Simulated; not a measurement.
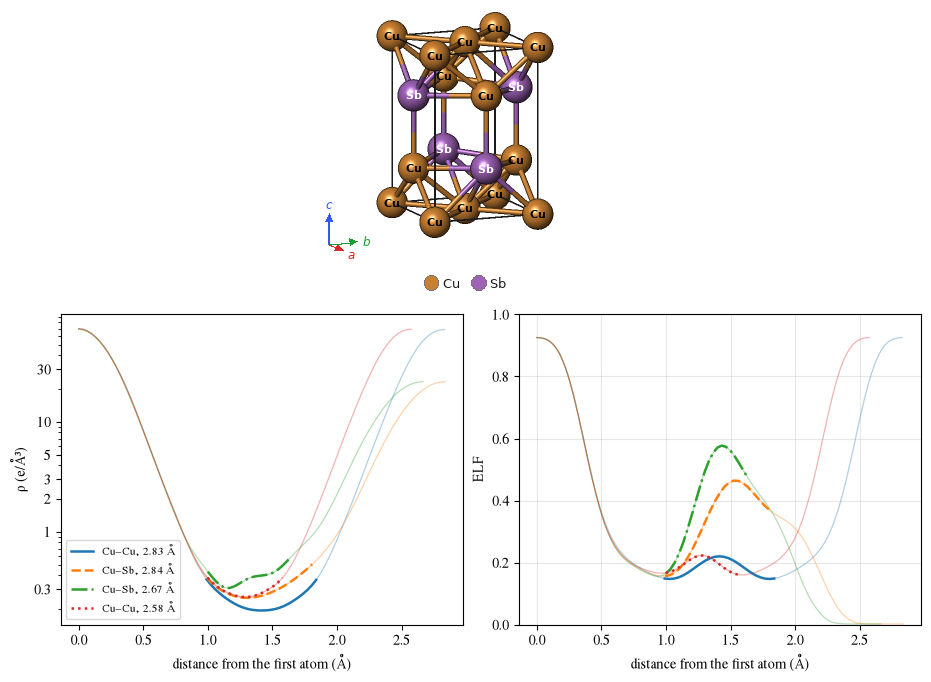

The picture shows: Cu₂Sb. Valence charge density (pseudo) and ELF along straight lines between neighbouring atoms. Thin, pale parts lie inside the atomic spheres. The structure is drawn too.

Space group P4/nmm; computed without spin polarisation.

The calculation used DFT r2SCAN, scalar-relativistic, plane waves, PAW.

The density is the valence pseudo-density of a PAW calculation; it isn't the true density close to the nuclei.

Question: Compare the contacts.

Answer: Cu–Cu (2.83 Å): the density is about 0.19 e/Å³ at the midpoint; the ELF is about 0.20 at the midpoint; no localised pair shows between them.
Cu–Sb (2.84 Å): ρ at the midpoint is about 0.26 e/Å³; the ELF is about 0.40 at the midpoint.
Cu–Sb (2.67 Å): ρ at the midpoint is about 0.38 e/Å³, with its minimum of 0.31 e/Å³ about 1.2 Å from Cu; the ELF reaches about 0.60 near the midpoint.
Cu–Cu (2.58 Å): ρ at the midpoint is about 0.25 e/Å³; the ELF is about 0.20 at the midpoint: no shared electron pair shows on this line.

Time and hardware: the r2SCAN relaxation behind this (6 atoms in its input) took 6.5 min (wall time) on one thread of Arm Neoverse V1, with a peak memory of 1 GiB. The host was shared, and the program was a development build.
